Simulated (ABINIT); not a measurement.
# Quasiparticle gap of Mg2Si (Fm-3m) in ABINIT, part 3 of 3

Wanted: ground state, empty states, screening and self-energy for Mg2Si (Fm-3m).

ABINIT 10.8.3; PBE and many-body steps on it, plane waves. Known limits of the many-body steps: not at the basis limit; mesh may overstate the screening; coarse k mesh.

So far. Step 4 (Empty states on the mesh, 4×4×4 mesh, 165 bands): On this mesh the gap is 0.203 eV. Step 5 (Screening, 4×4×4 mesh, 157 bands, screening to 163.3 eV): Local fields lower ε∞ by 12 %.

## (6) Self-energy, 4×4×4 mesh, 157 bands, screening to 163.3 eV

The self-energy is evaluated for the states that the input lists, and the levels follow from it, in one-shot runs by the linearised quasiparticle equation.

This step: G0W0 on PBE, plane waves, norm-conserving pseudopotentials.

The input, run.abi:

```
acell 3*1.0 Angstrom
rprim 
  -0.000000000000 3.175000000000 3.175000000000
  3.175000000000 -0.000000000000 3.175000000000
  3.175000000000 3.175000000000 -0.000000000000
ntypat 2
znucl 12 14
natom 3
typat 1 1 2
xred 
  0.250000000000 0.250000000000 0.250000000000
  0.750000000000 0.750000000000 0.750000000000
  0.000000000000 0.000000000000 0.000000000000
pp_dirpath "pseudos"
pseudos "Mg.upf, Si.upf"
ecut 38
ngkpt 4 4 4
nshiftk 1
shiftk 0 0 0
kptopt 1
chksymbreak 0
istwfk *1
occopt 1
irdwfk 1
optdriver 4
nband 157
gwcalctyp 0
ecutsigx 38
symsigma 1
nkptgw 2
kptgw 
  0.0000000000 0.0000000000 0.0000000000
  0.5000000000 0.5000000000 0.0000000000
bdgw 
  10 16
  11 14
ecuteps 6
irdscr 1
ppmodel 1
indata_prefix "in"
outdata_prefix "out"
tmpdata_prefix "tmp"
```

Started as:

```
OMP_NUM_THREADS=1 mpirun -n 4 abinit run.abi > log
```

Numbers of over 12 decimals in the logs are rounded to 6 here.

The program printed:

```text
.Version 10.8.3 of ABINIT. v10.8.2 released Aug 2026.

 Symmetries : space group Fm -3 m (#225); Bravais cF (face-center cubic)
[... echo of the input left out ...]
== DATASET  1 ==================================================================
-   mpi_nproc: 4, omp_nthreads: 1 (-1 if OMP is not activated)

--- !DatasetInfo
iteration_state: {dtset: 1, }
dimensions: {natom: 3, nkpt: 8, mband: 157, nsppol: 1, nspinor: 1, nspden: 1, mpw: 4909, }
cutoff_energies: {ecut:  38.0, pawecutdg:  -1.0, }
electrons: {nelect:   2.40000000E+01, charge:   0.00000000E+00, occopt:   1.00000000E+00, tsmear:   1.00000000E-02, }

 SIGMA: Calculation of the GW corrections

 Based on a program developped by R.W. Godby, V. Olevano, G. Onida, and L. Reining.
 Incorporated in ABINIT by V. Olevano, G.-M. Rignanese, and M. Torrent.
.Using double precision arithmetic ; gwpc =  8

[... cell and pseudopotentials left out ...]
--------------------------------------------------------------------------------

 ==== K-mesh for the wavefunctions ====
 Number of points in the irreducible wedge :     8
[... list of points left out ...]
 Together with 48 symmetry operations and time-reversal symmetry
 yields    64 points in the full Brillouin Zone.

 ==== Q-mesh for screening function ====
 Number of points in the irreducible wedge :     8
[... list of points left out ...]
 Together with 48 symmetry operations and time-reversal symmetry
 yields    64 points in the full Brillouin Zone.

 vcoul_init : cutoff-mode = AUXILIARY_FUNCTION
 q-points for optical limit:   1
     1)      0.000010    0.000020    0.000030
 setmesh: FFT mesh size selected  =    48x   48x   48
          total number of points  =       110592

 Number of electrons calculated from density =   24.0000; Expected =   24.0000
 average of density, n =  0.055559
 r_s =    1.6257
 omega_plasma =   22.7370 [eV]

 === KS Band Gaps ===
  >>>> For spin  1
   Minimum direct gap =   1.8612 [eV], located at k-point      :   0.0000  0.0000  0.0000
   Fundamental gap    =   0.2028 [eV], Top of valence bands at :   0.0000  0.0000  0.0000
                                       Bottom of conduction at :   0.5000  0.5000  0.0000
 SIGMA fundamental parameters:
 PLASMON POLE MODEL  1
 number of plane-waves for SigmaX                 4909
 number of plane-waves for SigmaC and W            307
 number of plane-waves for wavefunctions          4909
 number of bands                                   157
 number of independent spin polarizations            1
 number of spinorial components                      1
 number of k-points in IBZ                           8
 number of q-points in IBZ                           8
 number of symmetry operations                      48
 number of k-points in BZ                           64
 number of q-points in BZ                           64
 number of frequencies for dSigma/dE                 9
 frequency step for dSigma/dE [eV]                0.25
 number of omega for Sigma on real axis              0
 max omega for Sigma on real axis  [eV]           0.00
 zcut for avoiding poles [eV]                     0.10

 EPSILON^-1 parameters (SCR file):
 dimension of the eps^-1 matrix on file            307
 dimension of the eps^-1 matrix used               307
 number of plane-waves for wavefunctions          4909
 number of bands                                   157
 number of q-points in IBZ                           8
 number of frequencies                               2
 number of real frequencies                          1
 number of imag frequencies                          1

 matrix elements of self-energy operator (all in [eV])

 Perturbative Calculation

--- !SelfEnergy_ee
iteration_state: {dtset: 1, }
kpoint     : [   0.000,    0.000,    0.000, ]
spin       : 1
KS_gap     :    1.861
QP_gap     :    2.341
Delta_QP_KS:    0.480
data: !SigmaeeData |
     Band     E0 <VxcDFT>   SigX SigC(E0)      Z dSigC/dE  Sig(E)    E-E0       E
       10   4.112 -10.076 -11.371   0.554   0.754  -0.327 -10.635  -0.559   3.554
       11   4.112 -10.076 -11.371   0.554   0.754  -0.327 -10.635  -0.559   3.554
       12   4.112 -10.076 -11.371   0.554   0.754  -0.327 -10.635  -0.559   3.554
       13   5.974  -9.239  -5.128  -4.213   0.763  -0.310  -9.317  -0.078   5.895
       14   6.676  -9.526  -5.406  -3.952   0.764  -0.309  -9.398   0.127   6.804
       15   6.676  -9.526  -5.406  -3.952   0.764  -0.309  -9.398   0.127   6.804
       16   6.676  -9.526  -5.406  -3.952   0.764  -0.309  -9.398   0.127   6.804

--- !SelfEnergy_ee
iteration_state: {dtset: 1, }
kpoint     : [   0.500,    0.500,    0.000, ]
spin       : 1
KS_gap     :    2.150
QP_gap     :    2.569
Delta_QP_KS:    0.419
data: !SigmaeeData |
     Band     E0 <VxcDFT>   SigX SigC(E0)      Z dSigC/dE  Sig(E)    E-E0       E
       11   2.165  -9.784 -11.911   1.380   0.743  -0.347 -10.339  -0.555   1.610
       12   2.165  -9.784 -11.911   1.380   0.743  -0.347 -10.339  -0.555   1.610
       13   4.315  -7.735  -4.391  -3.520   0.777  -0.287  -7.871  -0.136   4.179
       14   4.520  -9.451  -5.929  -3.480   0.770  -0.299  -9.419   0.033   4.552

== END DATASET(S) ==============================================================
================================================================================

 -outvars: echo values of variables after computation  --------
           etotal      0.0000000000E+00
            nband         157
             nkpt           8
          spgroup         225
 [... the other variables as echoed above ...]

 Calculation completed.
```

Elapsed: 27 s, on 4 MPI ranks of Intel Xeon 6975P-C (Granite Rapids), shared host; peak memory 1.7 GiB; 1.8 min of CPU time.

This step gave:

```yaml
g0w0_gap_on_the_points_computed: 0.6250 eV
starting_gap_on_the_mesh: 0.2028 eV
k_of_the_valence_top: 0, 0, 0
k_of_the_conduction_bottom: 0.5, 0.5, 0
z_at_the_valence_top: 0.754
z_at_the_conduction_bottom: 0.777
least_direct_g0w0_gap_on_the_computed_points: 2.341 eV
```

The gap on the mesh goes from 0.20 eV to 0.63 eV, a correction of +0.42 eV.

Limits: finite bands, cutoff and mesh; coarse k mesh. v1 is the top filled band, c1 the lowest empty one. The levels before and after the correction (eV, zero at the valence-band top of each column):

```csv
,conduction bottom,valence top
Kohn-Sham,0.20,0.00
G0W0,0.62,0.00
```

```csv
,level,energy (eV)
Kohn-Sham,Γ v3-v1,0.000
Kohn-Sham,Γ c1,1.861
Kohn-Sham,Γ c2-c4,2.564
Kohn-Sham,(0.5 0.5 0) v2-v1,-1.947
Kohn-Sham,(0.5 0.5 0) c1,0.203
Kohn-Sham,(0.5 0.5 0) c2,0.407
G0W0,Γ v3-v1,0.000
G0W0,Γ c1,2.341
G0W0,Γ c2-c4,3.250
G0W0,(0.5 0.5 0) v2-v1,-1.944
G0W0,(0.5 0.5 0) c1,0.625
G0W0,(0.5 0.5 0) c2,0.998
```

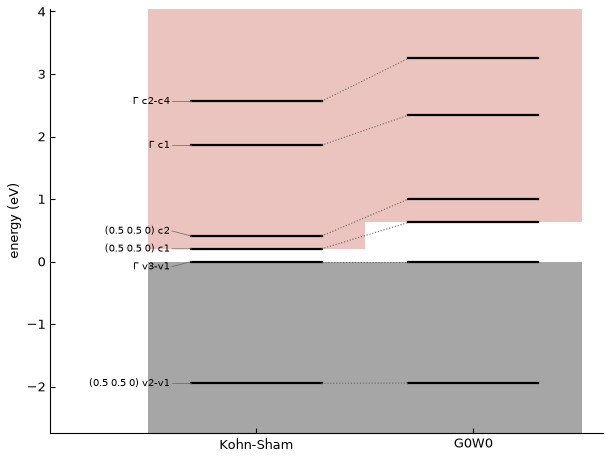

Levels before and after the correction. Shaded: valence and conduction bands.

## (7) Where the time went

Times are wall times on 4 MPI ranks of Intel Xeon 6975P-C (Granite Rapids), shared host, good to a factor of about two.

```csv
step,time,share,memory (GiB)
ground state,9.4 s,3 %,0.38
bands along the symmetry lines,13 s,5 %,0.37
empty states on the mesh,2.5 min,52 %,5.3
screening,86 s,30 %,1.7
self-energy,27 s,10 %,1.7
```

## (8) What came out

| Item | Value |
| --- | --- |
| PBE gap | 0.20 eV, indirect |
| G0W0 gap on the mesh | 0.63 eV |
| GW settings | 4×4×4 mesh, 157 bands, screening to 163.3 eV, Godby-Needs plasmon pole |
| known limits | not at the basis limit; mesh may overstate the screening; coarse k mesh |

What this shows: G0W0 moves the gap on the mesh from 0.20 eV to 0.63 eV (+0.42 eV), with Z of 0.75 and 0.78 at the edges. Local fields lower the RPA ε∞ on this mesh from 31.60 to 27.71. Only 2 of the mesh's irreducible points were corrected, so a valley elsewhere could overtake. The dearest step here is «empty states on the mesh». Bands and cutoff are finite, so the gap is not at the basis limit. The miss can reach some tenths of an eV and take either sign; the mesh is an error of its own. In the G0W0 run levels were corrected at 2 k points alone, so a gap called «on the mesh» is the least over those, and an edge elsewhere would be missed. The 4×4×4 mesh is coarse for this cell, which bears on the long-range parts of exchange and screening. The RPA ε∞ on this mesh reaches over 25; with a narrow direct gap a coarse mesh can overstate it, and the correction is then too small.

[Paths, hosts, dates, memory and timing lines, banners, echoed tables and standing remarks are left out of the program output.]

[Logs are printed without paths, hosts, clocks, repeated set-up lines and the standing remarks that a program may print on its own settings, such as how far it seeks lower states.]

[Runs of the session that timed out or met a known fault of the program may be left out.]

[Hosts, paths, dates, database ids (printed as entryN), source tags and the programs' standing remarks are cut or masked in the printed files.]

[G0W0 gaps are taken among the corrected bands and points alone; a level outside them can change the order at an edge.]

[Where the unnamed code stands beside ABINIT at settings called matched, ABINIT's density can come from a denser mesh and the files from another edition; pairs whose starting gaps differed by over 0.03 eV were left out, so agreement reads better than it is.]
